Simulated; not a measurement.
# Which axis? Three views of AcCl₃

AcCl₃ (space group P6₃/m, No. 176); a = 7.707 Å and c = 4.569 Å. The picture shows the structure after relaxing cell and atoms with r²SCAN.

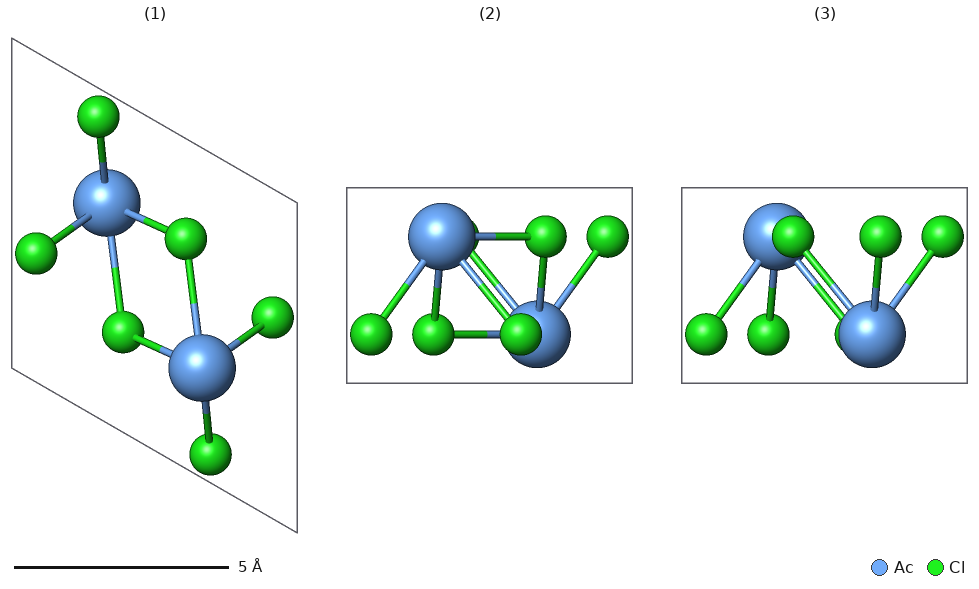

## Read from the plot

1. Which panel looks down c?

## Answers

1. Panel (1). Down c the outline of a hexagonal cell is a rhombus with angles of 60° and 120°, 7.71 Å on a side. The other two show rectangles of 6.67 by 4.57 Å, since a and b make an angle of 120° and so one of them is seen foreshortened.

Whether AcCl₃ takes this structure at room conditions isn't tested here.

Run time: 29 s on 4 threads of Arm Neoverse V1, shared host (cell relaxation, r2SCAN, AcCl3, 8 atoms, k-mesh 4×4×6, cutoff 500 eV).
